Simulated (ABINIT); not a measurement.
**Positron calculation, with input and output: Ir (part 1 of 2)**

Ir (1 atom in the cell), computed with Kohn-Sham DFT of a periodic cell, LDA-Teter, JTH PAW LDA v2.0, no spin polarisation (ABINIT 10.8.3).

The structure derives from an entry of the Crystallography Open Database.

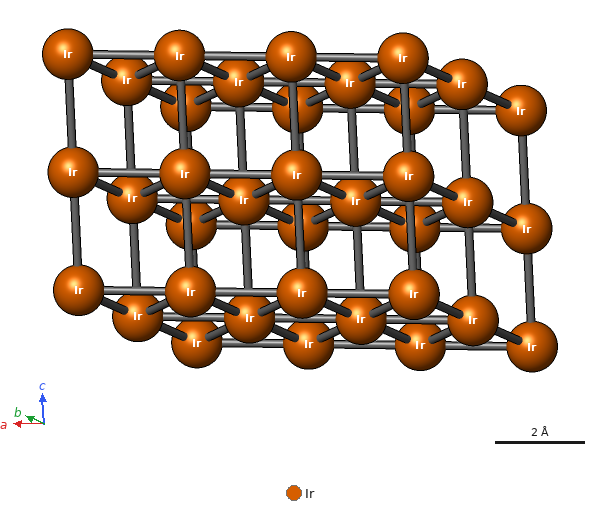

The structure (ball-and-stick view of the cell of the calculation, set on other vectors, repeated 3 × 2 × 2, seen at an oblique angle). An atom can appear more than once, as a periodic image.

### Input
```
ndtset 2

pp_dirpath "./"
pseudos "Ir.LDA_PW-JTH.xml"

acell 3*1.0
rprim
     0.1218292638     3.4720991421     3.3184514069
     3.6694950198     0.1463309236     3.2939497659
     4.1060439211     3.8841464025    -0.2902179966
ntypat 1
znucl 77
natom 1
typat 1
chkprim 0
chksymtnons 0
tolsym 1.0e-6
xred
            0.0            0.0            0.0

ecut 12.0
pawecutdg 24.0

ixc 1

nstep 80

iomode 3
prteig 0
prtebands 0
prtwf 0

kptopt1 1
ngkpt1 8 9 8
nshiftk1 1
shiftk1 0.0 0.0 0.0
nband1 12
occopt1 3
tsmear1 0.136 eV
tolvrs1 1.0e-10
prtden1 1

positron2 1
ixcpositron2 11
getden2 1
kptopt2 0
nkpt2 1
kpt2 0.0 0.0 0.0
nband2 1
occopt2 2
occ2 1.0
posocc2 1.0
toldfe2 1.0e-7
nline2 10
nnsclo2 2
optforces2 0
optstress2 0
prtden2 0
```

Machine: 1 thread of Arm Neoverse V1, 112 GiB of memory available, shared host.

Command:
```bash
abinit run.abi > log 2>&1
```

### Log
```
.Version 10.8.3 of ABINIT
 DATASET    1 : space group P-1 (#  2); Bravais aP (primitive triclinic)
================================================================================
 Values of the parameters that define the memory need for DATASET  1.
     intxc =       0    ionmov =       0      iscf =      17    lmnmax =      18
     lnmax =       6     mgfft =      18  mpssoang =       3    mqgrid =    3001
     natom =       1  nloc_mem =       2    nspden =       1   nspinor =       1
    nsppol =       1      nsym =       2    n1xccc =       1    ntypat =       1
    occopt =       3   xclevel =       1
       mpw =         196          nfft =        4608          nkpt =         290
 PAW method is used; the additional fine FFT grid is defined by:
   mgfftf=        27    nfftf =     15552
================================================================================
================================================================================

 DATASET    2 : space group P-1 (#  2); Bravais aP (primitive triclinic)
================================================================================
 Values of the parameters that define the memory need for DATASET  2.
     intxc =       0    ionmov =       0      iscf =      17    lmnmax =      18
     lnmax =       6     mgfft =      18  mpssoang =       3    mqgrid =    3001
     natom =       1  nloc_mem =       2    nspden =       1   nspinor =       1
    nsppol =       1      nsym =       2    n1xccc =       1    ntypat =       1
    occopt =       2   xclevel =       1
       mpw =          93          nfft =        4608          nkpt =           1
 PAW method is used; the additional fine FFT grid is defined by:
   mgfftf=        27    nfftf =     15552
================================================================================
================================================================================

--------------------------------------------------------------------------------
------------- Echo of variables that govern the present computation ------------
--------------------------------------------------------------------------------
 -outvars: echo values of preprocessed input variables --------
            acell      1.0000000000E+00  1.0000000000E+00  1.0000000000E+00 Bohr
              amu      1.92220000E+02
          chkprim           0
      chksymtnons           0
             ecut      1.20000000E+01 Hartree
           getden1          0
           getden2          1
                       outvar_i_n : Printing only first  50 k-points.
      ixcpositron1          1
      ixcpositron2         11
           jdtset        1    2
                       outvar_i_n : Printing only first  50 k-points.
           kptopt1          1
           kptopt2          0
         kptrlatt        8    0    0      0    9    0      0    0    8
          kptrlen1     3.84353459E+01
          kptrlen2     3.00000000E+01
            natom           1
            nband1         12
            nband2          1
           ndtset           2
            ngfft          16      16      18
          ngfftdg          24      24      27
             nkpt1        290
             nkpt2          1
            nline1          4
            nline2         10
           nnsclo1          0
           nnsclo2          2
            nstep          80
             nsym           2
           ntypat           1
                       prtocc : prtvol=0, do not print more k-points.
           occopt1          3
           occopt2          2
        optforces1          2
        optforces2          0
        optstress1          1
        optstress2          0
        pawecutdg      2.40000000E+01 Hartree
         positron1          0
         positron2          1
           prtden1          1
           prtden2          0
        prtebands           0
           prteig           0
            prtwf           0
            rprim      1.2182926380E-01  3.4720991421E+00  3.3184514069E+00
                       3.6694950198E+00  1.4633092360E-01  3.2939497659E+00
                       4.1060439211E+00  3.8841464025E+00 -2.9021799660E-01
           shiftk1     0.00000000E+00  0.00000000E+00  0.00000000E+00
           shiftk2     5.00000000E-01  5.00000000E-01  5.00000000E-01
          spgroup           2
           toldfe1     0.00000000E+00 Hartree
           toldfe2     1.00000000E-07 Hartree
           tolsym      1.00000000E-06
           tolvrs1     1.00000000E-10
           tolvrs2     0.00000000E+00
           tsmear1     4.99790782E-03 Hartree
           tsmear2     1.00000000E-02 Hartree
            typat      1
           useylm           1
                       outvars : Printing only first  50 k-points.
            znucl       77.00000

================================================================================

 chkinp: Checking input parameters for consistency, jdtset=   1.

 chkinp: Checking input parameters for consistency, jdtset=   2.

================================================================================
== DATASET  1 ==================================================================

--- !DatasetInfo
iteration_state: {dtset: 1, }
dimensions: {natom: 1, nkpt: 290, mband: 12, nsppol: 1, nspinor: 1, nspden: 1, mpw: 196, }
cutoff_energies: {ecut:  12.0, pawecutdg:  24.0, }
electrons: {nelect:   1.50000000E+01, charge:   0.00000000E+00, occopt:   3.00000000E+00, tsmear:   4.99790782E-03, }
meta: {optdriver: 0, ionmov: 0, optcell: 0, iscf: 17, paral_kgb: 0, }
...

 Exchange-correlation functional for the present dataset will be:
  LDA: new Teter (4/93) with spin-polarized option - ixc=1
  S. Goedecker, M. Teter, J. Huetter, PRB 54, 1703 (1996)

 Real(R)+Recip(G) space primitive vectors, cartesian coordinates (Bohr,Bohr^-1):
 R(1)=  0.1218293  3.4720991  3.3184514  G(1)= -0.1359847  0.1545593  0.1446222
 R(2)=  3.6694950  0.1463309  3.2939498  G(2)=  0.1472176 -0.1447181  0.1460139
 R(3)=  4.1060439  3.8841464 -0.2902180  G(3)=  0.1160125  0.1247459 -0.1347809
 Unit cell volume ucvol=  9.4397788E+01 bohr^3
 Angles (23,13,12)=  5.82796075E+01  6.13825134E+01  5.99014125E+01 degrees

 Coarse grid specifications (used for wave-functions):

 getcut: wavevector=  0.0000  0.0000  0.0000  ngfft=  16  16  18
         ecut(hartree)=     12.000   => boxcut(ratio)=   2.04364

 Fine grid specifications (used for densities):

 getcut: wavevector=  0.0000  0.0000  0.0000  ngfft=  24  24  27
         ecut(hartree)=     24.000   => boxcut(ratio)=   2.08430

--- Pseudopotential description ------------------------------------------------
- pspini: atom type   1  psp file is ./Ir.LDA_PW-JTH.xml
 Pseudopotential format is: paw10
 basis_size (lnmax)=  6 (lmn_size= 18), orbitals=   0   0   1   1   2   2
 Spheres core radius: rc_sph= 2.51065676
 Shapefunction is SIN type: shapef(r)=[sin(pi*r/rshp)/(pi*r/rshp)]**2
 Radius for shape functions =  2.20407242
 Compensation charge density is not taken into account in XC energy/potential

   5.12695528E+02                                ecore*ucvol(ha*bohr**3)
--------------------------------------------------------------------------------

================================================================================

--- !BeginCycle
iteration_state: {dtset: 1, }
solver: {iscf: 17, nstep: 80, nline: 4, wfoptalg: 10, }
tolerances: {tolvrs: 1.00E-10, }
...

     iter   Etot(hartree)      deltaE(h)  residm     nres2
 ETOT  1  -76.621303889955    -7.662E+01 2.494E+01 2.209E+00
 ETOT  2  -77.344742313322    -7.234E-01 3.573E-01 8.878E-01
 ETOT  3  -77.339724949569     5.017E-03 1.495E-01 4.081E-02
 ETOT  4  -77.339977469391    -2.525E-04 1.967E-02 8.341E-03
 ETOT  5  -77.340017470244    -4.000E-05 1.487E-02 3.431E-04
 ETOT  6  -77.340018664292    -1.194E-06 3.806E-03 3.553E-05
 ETOT  7  -77.340018668712    -4.420E-09 1.544E-03 8.570E-06
 ETOT  8  -77.340018631584     3.713E-08 4.732E-04 6.918E-08
 ETOT  9  -77.340018633835    -2.251E-09 3.796E-04 4.194E-08
 ETOT 10  -77.340018633513     3.219E-10 2.111E-04 4.562E-11

 At SCF step   10       nres2   =  4.56E-11 < tolvrs=  1.00E-10 =>converged.

 Cartesian components of stress tensor (hartree/bohr^3)
  sigma(1 1)=  1.72159774E-05  sigma(3 2)= -7.18120023E-04
  sigma(2 2)= -5.57032900E-04  sigma(3 1)= -6.07650566E-04
  sigma(3 3)= -4.22218367E-04  sigma(2 1)=  7.45377091E-04

--- !ResultsGS
iteration_state: {dtset: 1, }
comment   : Summary of ground state results
lattice_vectors:
- [  0.1218293,   3.4720991,   3.3184514, ]
- [  3.6694950,   0.1463309,   3.2939498, ]
- [  4.1060439,   3.8841464,  -0.2902180, ]
lattice_lengths: [   4.80442,    4.93323,    5.65954, ]
lattice_angles: [ 58.280,  61.383,  59.901, ] # degrees, (23, 13, 12)
lattice_volume:   9.4397788E+01
convergence: {deltae:  3.219E-10, res2:  4.562E-11, residm:  2.111E-04, diffor: null, }
etotal    :  -7.73400186E+01
entropy   :   0.00000000E+00
fermie    :   5.62037483E-01
cartesian_stress_tensor: # hartree/bohr^3
- [  1.72159774E-05,   7.45377091E-04,  -6.07650566E-04, ]
- [  7.45377091E-04,  -5.57032900E-04,  -7.18120023E-04, ]
- [ -6.07650566E-04,  -7.18120023E-04,  -4.22218367E-04, ]
pressure_GPa:   9.4347E+00
xred      :
- [  0.0000E+00,   0.0000E+00,   0.0000E+00, Ir]
cartesian_forces: # hartree/bohr
- [ -0.00000000E+00,  -0.00000000E+00,  -0.00000000E+00, ]
force_length_stats: {min:   0.00000000E+00, max:   0.00000000E+00, mean:   0.00000000E+00, }
...

 Integrated electronic density in atomic spheres:
 ------------------------------------------------
 Atom  Sphere_radius  Integrated_density
    1        2.51066         13.74228857

================================================================================

 ----iterations are completed or convergence reached----
```
